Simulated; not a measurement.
# Geometry relaxation, with input and output: SnCl$_{2}$O

The run: geometry relaxation of SnCl$_{2}$O. Method and program: RKS PBE0-D4/def2-TZVP.

Figures and captions count atoms from 1; the log counts them from 0 in places.

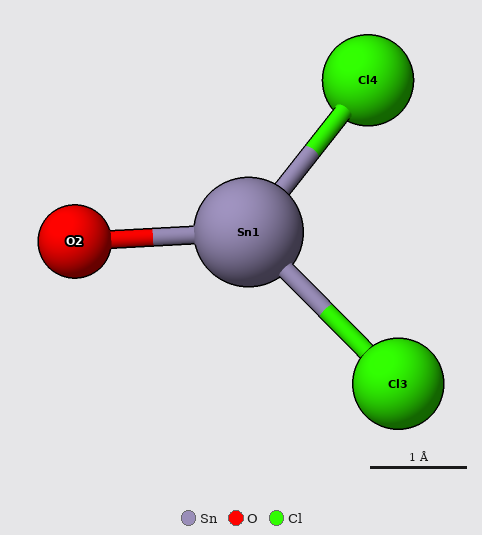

Figure 1. The input geometry (ball-and-stick view, seen at a tilt; atoms are numbered from 1 in the order of the input). Sticks mark near contacts. Bond lengths as drawn: Cl–Sn 2.30 to 2.32 Å and O–Sn 1.83 Å.

## Input file
```yaml
crystal:
  periodic: [false, false, false]
  atoms:
    - {symbol: Sn, position_ang: [-0.576404, -0.453419, -0.685708]}
    - {symbol: O, position_ang: [0.835255, -0.866852, -1.766803]}
    - {symbol: Cl, position_ang: [-2.273096, 1.067307, -1.020207]}
    - {symbol: Cl, position_ang: [-1.337349, -1.691552, 1.124797]}
basis:
  gaussian: {orbitals: def2-TZVP}
hamiltonian: {xc: pbe0, dispersion: d4}
relax: {f_tol: 0.005, max_steps: 200}
```

Hardware: 8 threads of Intel Xeon, 31 GiB of memory available, shared host.

Command:
```bash
dft run in.yaml --threads 8 --pin off --events-out ev --progress --plain --max-ram 19148MiB
```

## The program's output
```
Functional definition: PBE0
  name "PBE0"
  cite "Adamo & Barone, J. Chem. Phys. 110, 6158 (1999) doi:10.1063/1.478522"
  cite "Perdew, Burke & Ernzerhof, Phys. Rev. Lett. 77, 3865 (1996) doi:10.1103/PhysRevLett.77.3865"
  parent pbe
  parameter a = 0.25
  parameter kappa = 0.804
  parameter beta = 0.06672455060314922
  exchange = (1 - a)*pbe_x(kappa = kappa, mu = beta*pi^2/3) + a*exact_x
  correlation = pbe_c(beta = beta)
1148 factors; their error is unknown
mean field evaluation 1: about -32905.9726 eV, gradient 7.2e1 eV
mean field evaluation 2: about -32752.7070 eV, gradient 2.1e2 eV
mean field evaluation 4: about -32915.3228 eV, gradient 1.9e1 eV
mean field evaluation 8: about -32916.0647 eV, gradient 2.0e-1 eV
mean field evaluation 16: about -32916.2192 eV, gradient 1.7e-3 eV
mean field -32916.21919256 eV, -1209.6487439117 hartree, gradient 4.4e-5 eV, S^2 0.000000; 0 other end points of the search recorded, 0 dependent functions left out
the calculation of the forces begins
reference -32916.21922433 eV, -1209.6487450794 hartree; 32, 32 occupied and 123, 123 virtual orbitals, 1148 factors
relax step   1: F+E_penalty+E_count = -32916.33662422 eV  Δ(F+E_penalty+E_count) = +0.000e0 eV  max|allowed force component| = 4.530e-1 eV/Å  Δτ_max = 0.0000 Å  (32 SCF iters, accepted)
these checks for a lower state are left out or cut short: starts, cluster_reference, orbital_swaps, neighbouring_geometries, increment
1148 factors; their error is unknown
mean field -32916.25021846 eV, -1209.6498840928 hartree, gradient 1.8e-5 eV, S^2 0.000000; 0 other end points of the search recorded, 0 dependent functions left out
the calculation of the forces begins
reference -32916.25025027 eV, -1209.6498852616 hartree; 32, 32 occupied and 123, 123 virtual orbitals, 1148 factors
relax step   2: F+E_penalty+E_count = -32916.36800304 eV  Δ(F+E_penalty+E_count) = -3.138e-2 eV  max|allowed force component| = 2.322e-1 eV/Å  Δτ_max = 0.1015 Å  (33 SCF iters, accepted)
these checks for a lower state are left out or cut short: starts, cluster_reference, orbital_swaps, neighbouring_geometries, increment
1148 factors; their error is unknown
mean field evaluation 32: about -32916.2511 eV, gradient 5.1e-5 eV
mean field -32916.25105791 eV, -1209.6499149419 hartree, gradient 1.7e-5 eV, S^2 0.000000; 0 other end points of the search recorded, 0 dependent functions left out
the calculation of the forces begins
reference -32916.25108972 eV, -1209.6499161109 hartree; 32, 32 occupied and 123, 123 virtual orbitals, 1148 factors
relax step   3: F+E_penalty+E_count = -32916.36891810 eV  Δ(F+E_penalty+E_count) = -9.151e-4 eV  max|allowed force component| = 1.032e-1 eV/Å  Δτ_max = 0.0035 Å  (36 SCF iters, accepted)
these checks for a lower state are left out or cut short: starts, cluster_reference, orbital_swaps, neighbouring_geometries, increment
1148 factors; their error is unknown
mean field -32916.25121857 eV, -1209.6499208459 hartree, gradient 1.7e-5 eV, S^2 0.000000; 0 other end points of the search recorded, 0 dependent functions left out
the calculation of the forces begins
reference -32916.25125038 eV, -1209.6499220149 hartree; 32, 32 occupied and 123, 123 virtual orbitals, 1148 factors
relax step   4: F+E_penalty+E_count = -32916.36913405 eV  Δ(F+E_penalty+E_count) = -2.159e-4 eV  max|allowed force component| = 1.346e-3 eV/Å  Δτ_max = 0.0024 Å  (36 SCF iters, accepted)
1148 factors; their error is unknown
mean field evaluation 64: about -32916.2512 eV, gradient 3.8e-4 eV
```

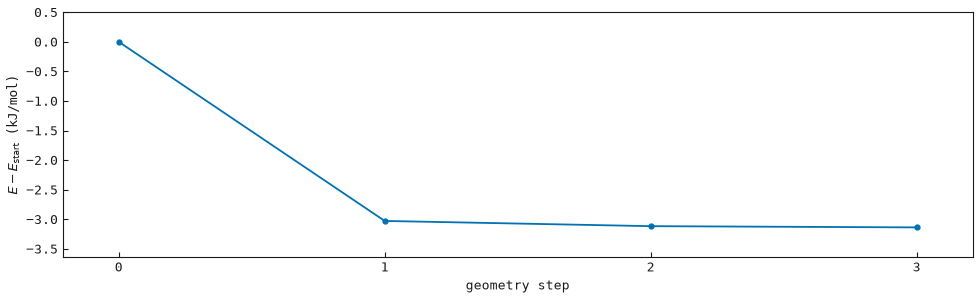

Figure 2. Progress of the relaxation, step by step (the first geometry is step 0 here and step 1 in the log).

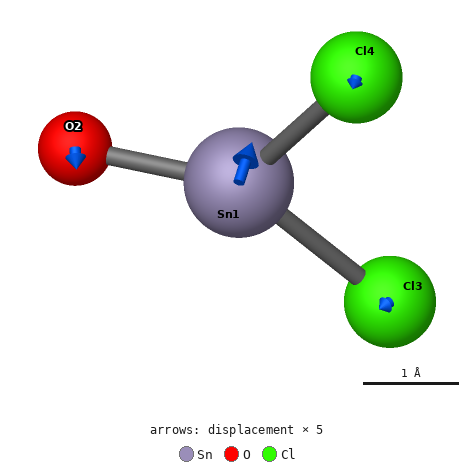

Figure 3. The starting structure with the displacements as blue arrows, magnified 5 times (ball-and-stick view, seen at a tilt). The two geometries are laid on each other by the best rigid fit. The largest move after the best rigid fit is that of Sn1, 0.10 Å. By element the largest moves are Sn 0.10 Å, O 0.05 Å, Cl 0.03 Å. Among the contacts that change: Sn1–Cl4 2.322 → 2.295 Å, Sn1–O2 1.826 → 1.812 Å, Sn1–Cl3 2.303 → 2.295 Å. Over 3 geometry steps the energy falls by 3.14 kJ/mol. The largest force component goes from 0.45 to 0.0013 eV/Å. (Atoms are counted from 1 in the order of the input.)

```
mean field -32916.25121857 eV, -1209.6499208459 hartree, gradient 1.8e-5 eV, S^2 0.000000; 1 other end points of the search recorded, 0 dependent functions left out
the calculation of the forces begins
reference -32916.25125038 eV, -1209.6499220149 hartree; 32, 32 occupied and 123, 123 virtual orbitals, 1148 factors
Total energy: -32916.36916586 eV, -1209.6542553289 hartree
Atom 0 at    -0.628581    -0.528231    -0.730745 Å, force     0.000055    -0.000120    -0.000016 eV/Å
Atom 1 at     0.844519    -0.824564    -1.742691 Å, force     0.001346    -0.000255    -0.000900 eV/Å
Atom 2 at    -2.244397     1.077764    -1.010091 Å, force    -0.000833     0.000491     0.000249 eV/Å
Atom 3 at    -1.323136    -1.669485     1.135606 Å, force    -0.000568    -0.000116     0.000667 eV/Å
Dipole moment:    -0.387012     0.077854     0.265879 e Å
```

## Trajectory as extended XYZ (Å, eV, eV/Å), 4 frames, from step=1 to step=4
```
4
Properties=species:S:1:pos:R:3:forces:R:3 step=1 energy=-32916.33662
Sn   -0.5764   -0.4534   -0.6857   -0.0234  -0.4530  -0.1791
O     0.8353   -0.8669   -1.7668   -0.2977   0.2251   0.3451
Cl   -2.2731    1.0673   -1.0202    0.1599  -0.0237   0.0570
Cl   -1.3373   -1.6916    1.1248    0.1612   0.2516  -0.2230
4
Properties=species:S:1:pos:R:3:forces:R:3 step=2 energy=-32916.36800
Sn   -0.6301   -0.5276   -0.7295    0.2244  -0.0473  -0.1543
O     0.8492   -0.8257   -1.7459   -0.2322   0.0474   0.1598
Cl   -2.2462    1.0785   -1.0094    0.0051  -0.0044   0.0008
Cl   -1.3245   -1.6697    1.1369    0.0027   0.0042  -0.0063
4
Properties=species:S:1:pos:R:3:forces:R:3 step=3 energy=-32916.36892
Sn   -0.6297   -0.5283   -0.7303    0.1032  -0.0194  -0.0702
O     0.8465   -0.8248   -1.7439   -0.1025   0.0202   0.0699
Cl   -2.2449    1.0782   -1.0099    0.0000  -0.0009   0.0004
Cl   -1.3235   -1.6696    1.1362   -0.0007   0.0001  -0.0001
4
Properties=species:S:1:pos:R:3:forces:R:3 step=4 energy=-32916.36913
Sn   -0.6286   -0.5282   -0.7307    0.0001  -0.0001   0.0000
O     0.8445   -0.8246   -1.7427    0.0013  -0.0003  -0.0009
Cl   -2.2444    1.0778   -1.0101   -0.0008   0.0005   0.0002
Cl   -1.3231   -1.6695    1.1356   -0.0006  -0.0001   0.0007
```

## Summary

- outcome: converged
- total energy: −32916.3692 eV
- mean-field energy: −32916.2513 eV
- dispersion energy: −0.1179 eV
- SCF solution under orbital rotations: stable
- largest force (length of the vector) at the end: 0.002 eV/Å
- dipole moment: 2.29 D
- wall time: 4.1 s (CPU time 26 s)
- peak memory: 0.48 GiB
